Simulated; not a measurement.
# The antisite H_Be (site 1) in BeH2 (Ibam) at charge 0, part 2 of 2

Wanted: the geometry of H_Be (site 1) at charge 0 in BeH2 (Ibam), and the states that it brings. We take a cell of 72 host atoms with 1 Be taken out and 1 H put in.

Plane-wave PAW DFT, PBEsol; relaxation and single points of a defect supercell.

So far: Set-up; Relaxing the atoms, PBEsol.

## Step 2: Relaxing the atoms, PBEsol (continued)

Level of this step: plane-wave PAW DFT, PBEsol; relaxation of all atoms of a defect supercell.

Step by step:

```
step  energy less that of the first step (eV)  largest force component (eV/Å)
   1                                   0.0000                          1.1811
   2                                  -1.1051                          1.5662
   3                                  -1.6335                          0.8831
   4                                  -1.9841                          0.5567
   5                                  -2.2547                          0.4452
   6                                  -2.5002                          0.6503
   7                                  -2.7516                          0.6662
   8                                  -2.8361                          0.9038
   9                                  -2.9291                          0.3904
  10                                  -2.9471                          0.1715
  11                                  -2.8835                          0.3237
  12                                  -2.9573                          0.0603
  13                                  -2.9269                          0.5709
  14                                  -2.9612                          0.0422
  15                                  -2.9615                          0.0295
  16                                  -2.9615                          0.0281
  17                                  -2.9618                          0.0122
```

Relaxation steps 11, 13, 16 were tried and not accepted.

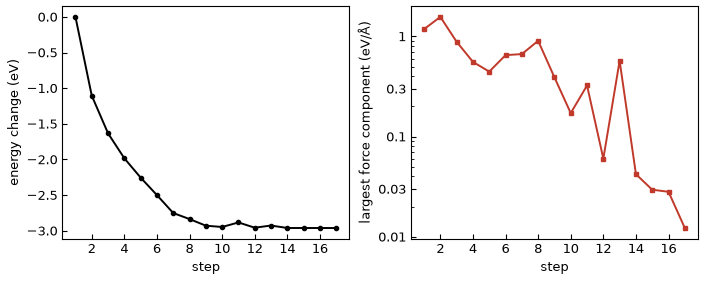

Energy and largest force along the relaxation.

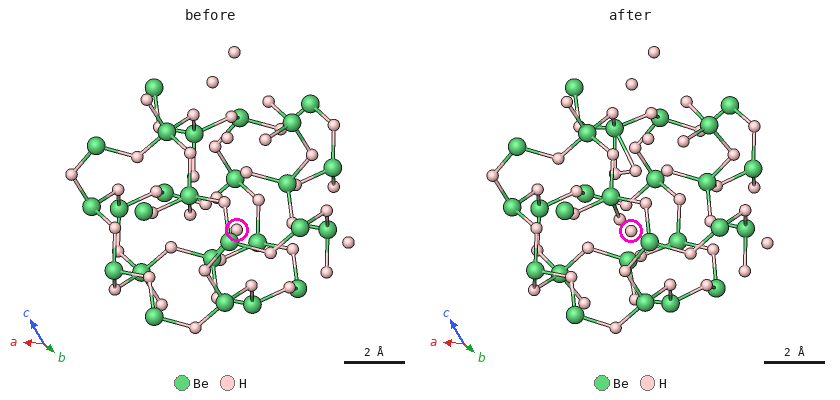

Before and after: the atoms that start within 5 Å of the centre. H41, which moves most, is ringed if it is among them. Bonds to atoms that aren't drawn are left out.

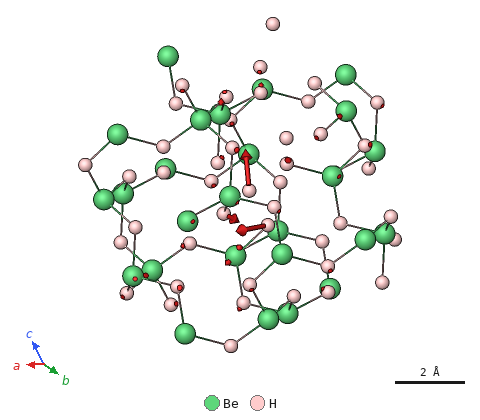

Displacements in the relaxation from the typed sites near the centre, exaggerated, the mean shift taken out; the longest in the cell stands for 1.14 Å. Bonds to atoms that aren't drawn are left out.

The atoms that moved most (Å, from the sites as typed, ahead of the random displacement, the mean shift of all atoms taken out):

```
atom      dx      dy      dz  length
 H41  -0.242   0.864   0.702   1.139
 H21   0.329   0.360  -0.883   1.009
 H58   0.032  -0.391  -0.028   0.393
 Be5   0.130   0.098  -0.100   0.191
Be14  -0.112   0.062   0.113   0.170
 H53   0.001  -0.052  -0.151   0.160
 H70   0.126   0.075   0.035   0.151
 H62  -0.007  -0.125  -0.042   0.132
```

The largest force component ends at 0.0122 eV/Å, within the tolerance of 0.02 eV/Å. The energy fell by 2.96 eV, counted from the randomly displaced start.

Neighbours of H21 at the end:

```
atom  distance (Å)
 H33         0.845
 H53         1.427
 Be5         1.659
 H41         2.114
 H58         2.164
 H28         2.199
 H37         2.292
Be16         2.608
```

Among the atoms that came to bonding distance: H33–H21 0.84 Å (from 1.43); H58–H41 0.94 Å (from 2.33).

## Step 3: Single point on the relaxed structure

The relaxed structure is kept and the sampling changed to a 2×2×2 shifted mesh. This run also reports how far each state near the gap is spread, and the spin density at the nuclei.

The sampling is now a 2×2×2 shifted mesh.

q0_M1.point/input.yaml reads:

```yaml
crystal:
  checkpoint: "../q0_M1.relax.run"
  host: checkpoint
basis:
  ecutwfc: 420
  xc_grid: 2
hamiltonian:
  xc: pbesol
kpoints:
  mp_grid: { grid: [2, 2, 2], shift: [0.5, 0.5, 0.5] }
magnetization:
  spin_polarized: true
  initial_magnetization: 1
  spin_locking: { lock_magnetization: hard }
scf:
  occupations: { method: fermi_dirac, width: 0.01 }
  max_iter: 60
output:
  forces: true
  eigenvalues: true
  charged_corrections:
    epsilon: [3.63, 3.74, 3.59]
    static_epsilon: [4.37, 5.16, 5.26]
    defect_position: [0.225316, 0.774684, 0.606591]
  eigenstates: { localisation: true }
  populations: true
  efg: {}
checkpoint:
  read: "../q0_M1.relax.run"
  write: "../q0_M1.point.run"
  compress: false
  write_wavefunctions: false
  write_every: 100000
```

Started as:

```sh
$ dft run input.yaml --threads 4 --pin off --max-ram 7536MiB --backend cpu --events-out ev --progress --plain --runs-dir out
```

Numbers of over 12 decimals in the logs are rounded to 6 here.

Output:

```text
[...]
crystal.checkpoint: the structure is that of <dir>, a `relax` run, at its step 17: its result, under pbesol at a charge of 0 e; 72 atoms read, 0 with a starting moment; crystal.structure_sha256 for this input is
[...]
Crystal: 72 atoms, lattice volume = 527.207 Å³
Basis set: ecut = 420 eV, 10305 PW (Γ), exchange–correlation on 160×120×144 points (8 copies of the dense FFT grid, shifted against one another)
Bands: 120, of which v1, the nominal top of the filled ones, is band 48 counted from 1 (47 counted from 0)
Symmetry: 1 space group operations
[...]
k-points: 4 of 8 (time reversal used)
[...]
Starting moments: Σ|m| = 1 μB on 72 of 72 sites; this step starts from the density that it was given
[...]
iter 1 solved again at ethr=2.07e-6 eV; its pass at ethr=3.10e-3 eV (dr2=1.97e-3 eV) is discarded
[...]
SCF iter   5: F=-2844.173805 eV  HF=-2844.173805 eV  |F-HF|=1.12e-8  |Δ(HF+E_count)|=   3.03e-7  Δρ=7.00e-7 (↑7.00e-7 ↓6.55e-7)  dr2=1.11e-8  dr2_m=2.83e-10  M=1.000 μB ∫|m|=1.065 μB  ethr=1.05e-10  ⟨swp⟩=7.8  Hψ=3126  notcnv=0
SCF 1 converged in 5 iterations: F = -2844.173805 eV  dr2 = 1.11e-8
[...]
SCF converged after 5 iterations
Magnetization: 1.0000 μB (48.0000 up, 47.0000 down)
Absolute magnetization: 1.0649 μB (∫|ρ↑−ρ↓|, with the PAW one-centre terms)
[...]
Per-site moments (μB) at R_I (Å): [(-0.000526973, 0.589751), (0.032712, 0.590027), (0.000480268, 0.587907), [... 69 left out ...]
Free energy (F): -2844.173805 eV
[...]
Internal energy: -2844.173805 eV  (E = F + TS)
E sigma→0 (E₀):  -2844.173805 eV
Fermi energy:    1.981264 (↑ 2.779706, ↓ 1.007567) eV
[...]
--- Forces (eV/Å), atoms counted from 1 ---
  atom   1  Be    -0.01104851     0.01733620     0.01127137
  atom   2  Be    -0.00535324    -0.00034389     0.00373692
  [... 2 atoms left out ...]
  atom   5  Be     0.00346823    -0.00979164    -0.01776461
  [... 8 atoms left out ...]
  atom  14  Be    -0.02262117     0.06105967    -0.01842107
  [... 1 atom left out ...]
  atom  16  Be    -0.01716691     0.09906928    -0.02480656
  [... 4 atoms left out ...]
  atom  21  H     -0.01968366    -0.01324568    -0.01469719
  [... 11 atoms left out ...]
  atom  33  H     -0.00903656    -0.01917739    -0.01197934
  [... 7 atoms left out ...]
  atom  41  H     -0.01266402    -0.02670405    -0.01343311
  [... 11 atoms left out ...]
  atom  53  H      0.02769725    -0.03705016     0.01597197
  [... 1 atom left out ...]
  atom  55  H     -0.00393224    -0.02191308     0.00096958
  [... 2 atoms left out ...]
  atom  58  H     -0.00503769     0.02141205     0.02088393
  [... 14 atoms left out ...]
  max |Σ_I F_I| component: 3.85e-5 eV/Å
--- PAW observables at the nuclei: V_zz in 10²¹ V/m², potentials from the cell's mean, atoms counted from 1 ---
  [... 2 lines on atoms farther from the defect left out ...]
  atom   2  Be V_zz =    +0.267804   η = 0.4158   by run symmetry: allowed
            electrostatic potential = -235.826163 V   contact ρ = 235.874162 e/Å³   contact ρ_s (e/Å³): all electrons +0.363263, valence +0.409086
  [... 4 lines on atoms farther from the defect left out ...]
  atom   5  Be V_zz =    +0.565010   η = 0.1224   by run symmetry: allowed
[...]
atom  14  Be V_zz =    +0.360587   η = 0.4009   by run symmetry: allowed
[...]
atom  16  Be V_zz =    -0.367349   η = 0.0509   by run symmetry: allowed
[...]
atom  21  H  V_zz =    +1.305966   η = 0.3963   by run symmetry: allowed
[...]
atom  33  H  V_zz =    +1.616375   η = 0.5458   by run symmetry: allowed
[...]
atom  41  H  V_zz =    +1.216959   η = 0.0516   by run symmetry: allowed
[...]
atom  53  H  V_zz =    +1.041832   η = 0.1120   by run symmetry: allowed
[...]
atom  55  H  V_zz =    +1.123185   η = 0.5416   by run symmetry: allowed
[...]
atom  58  H  V_zz =    +1.444061   η = 0.0276   by run symmetry: allowed
[...]
--- Band table (eV; the first three rows and the last of 8) ---
[...]
[... further k-points left out ...]
--- Löwdin populations: 72 sites ---
  site symbol       q [e]    m [muB]
     0     Be      0.5744     0.0012
     1     Be      0.5976     0.0679
  [... 2 atoms left out ...]
     4     Be      0.5610     0.0010
  [... 8 atoms left out ...]
    13     Be      0.6134     0.0838
  [... 1 atom left out ...]
    15     Be      0.5988     0.0051
  [... 4 atoms left out ...]
    20      H      0.9454     0.0014
  [... 11 atoms left out ...]
    32      H      1.0847     0.0012
  [... 7 atoms left out ...]
    40      H      1.1823     0.2341
  [... 11 atoms left out ...]
    52      H      1.5367     0.0006
  [... 1 atom left out ...]
    54      H      1.5924     0.0030
  [... 2 atoms left out ...]
    57      H      1.2293     0.2282
  [... 14 atoms left out ...]
  spilling = 0.063218 (of n_electrons = 95.000000)
```

Wall time 35 s (4 threads of Arm Neoverse V1, shared host); peak memory 1.7 GiB; 2.3 min of CPU time.

The column dr2 measures how far the density is from self-consistency, as an energy; F and HF (Harris–Foulkes) agree once it is small.

Under PBEsol at a 2×2×2 shifted mesh the largest force component on this structure is 0.10 eV/Å.

From eigenstates.tsv, first k-point; energies on the run's zero. The participation number counts the atoms that a state is spread over, of 72; bands count from 0.

```
spin  band  energy (eV)  occupation  participation  largest share on  share
down    41       -1.778        1.00           34.7               H55   0.08
down    42       -1.707        1.00           42.0               H59   0.06
down    43       -1.623        1.00           29.0               H72   0.12
down    44       -1.597        1.00           44.4               H68   0.05
down    45       -1.407        1.00           46.4               H63   0.05
down    46       -0.580        1.00            4.9               H53   0.43
down    47        2.477        0.00           10.0               H41   0.19
down    48        4.360        0.00           49.5               H21   0.05
down    49        4.543        0.00           58.8               H44   0.03
down    50        4.594        0.00           50.2               H54   0.03
down    51        4.767        0.00           62.6               H57   0.03
  up    42       -1.720        1.00           41.3               H59   0.06
  up    43       -1.633        1.00           28.3               H72   0.12
  up    44       -1.609        1.00           43.8               H68   0.06
  up    45       -1.424        1.00           46.4               H63   0.05
  up    46       -0.613        1.00            5.0               H53   0.43
  up    47        1.443        1.00            8.7               H41   0.21
  up    48        4.317        0.00           52.5               H21   0.05
  up    49        4.513        0.00           61.4               H44   0.03
  up    50        4.564        0.00           53.9               H54   0.04
  up    51        4.710        0.00           58.8               H57   0.03
  up    52        4.847        0.00           58.9               H64   0.03
```

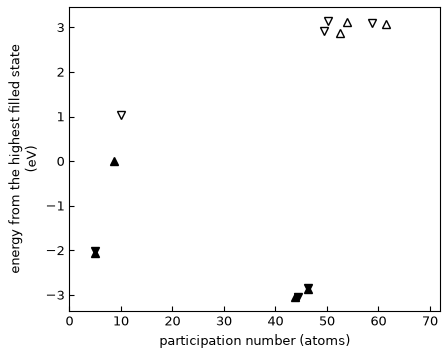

States next to the filling edge at the first k-point: energy against spread. Filled marks are occupied, open marks empty; triangles up and down are the spins.

Under PBEsol at the first k-point of a 2×2×2 shifted mesh, the highest filled state is spin up, spread over 9 of 72 atoms, and the lowest empty one, 1.03 eV above it, is spin down, spread over 10 of 72 atoms.

Löwdin populations of the atoms near the centre, and their excess over far atoms of the same element, which can also hold differences between inequivalent host sites (the log counts sites from 0):

```
atom  distance from the centre (Å)  electrons  excess
 H21                          1.01      0.945  -0.640
 H41                          1.16      1.182  -0.403
 H58                          1.25      1.229  -0.356
 H33                          1.43      1.085  -0.501
 H53                          1.46      1.537  -0.049
 Be2                          2.42      0.598   0.019
Be16                          2.48      0.599   0.020
Be14                          2.52      0.613   0.035
```

The atoms' spheres hold 0.17 of the 1 μB, none over 0.04 μB.

Isotropic hyperfine couplings from the contact spin densities (Fermi contact term with core polarisation, no dipolar part), the largest:

```
atom  isotope  distance from the centre (Å)  contact spin density (e/Å³)  A (MHz)
 H58       1H                          1.25                        0.295    195.2
 H41       1H                          1.16                        0.295    195.1
 Be2      9Be                          2.42                        0.363    -33.8
Be14      9Be                          2.52                        0.314    -29.3
 H66       1H                          3.55                       0.0263     17.4
 H71       1H                          3.43                      -0.0144     -9.5
 H55       1H                          2.67                      -0.0105     -6.9
 H34       1H                          5.16                       0.0100      6.6
 H50       1H                          4.51                      0.00925      6.1
 H25       1H                          3.84                      0.00899      6.0
```

## Step 4: Outcome

| Quantity | Value |
| --- | --- |
| charge | 0 |
| total moment | 1.00 μB, locked in the input |
| energy gained in the first finished relaxation of this state as set up | 2.96 eV, from the randomly displaced start |
| largest displacement from the ideal sites | 1.14 Å |
| neighbours of H21 | H 0.84, H 1.43, Be 1.66, H 2.11, H 2.16, H 2.20 Å |
| move of H21 off its site | 1.01 Å |
| highest filled state at the first k-point | spin up, spread over 9 of 72 atoms |
| lowest empty state at the first k-point | 1.03 eV above it, spin down, spread over 10 of 72 atoms |
| largest contact hyperfine coupling | 195 MHz (1H, H58) |

What this shows: At charge 0 the cell relaxes by 2.96 eV from its start (a figure that depends in part on that start) in its first finished relaxation; after the last one (PBEsol) atoms stand up to 1.14 Å from the ideal sites; at the first k-point the highest filled state is spread over 9 of 72 atoms and the lowest empty one lies 1.03 eV above it. The energy fell by 2.962 eV from the randomly displaced start; against the sites as typed, H41 ends farthest off, by 1.14 Å, once the mean shift is taken out. H21 ends 1.01 Å from where it was put, so the defect's name tells the start alone. Limits: the images are only 8.0 Å apart; PBEsol makes the gap too small and tends to spread out bound carriers.

[Logs are printed without paths, hosts, clocks, repeated set-up lines and the standing remarks that a program may print on its own settings, such as how far it seeks lower states.]

[Hosts, paths, dates, database ids (printed as entryN), source tags and the programs' standing remarks are cut or masked in the printed files.]

[A defect's name tells the site on which it was built; relaxed atoms can leave that site.]

[For some hosts the program warned that the k-mesh of the response run may be too coarse for force constants and the static dielectric constant; such warnings are not shown here.]
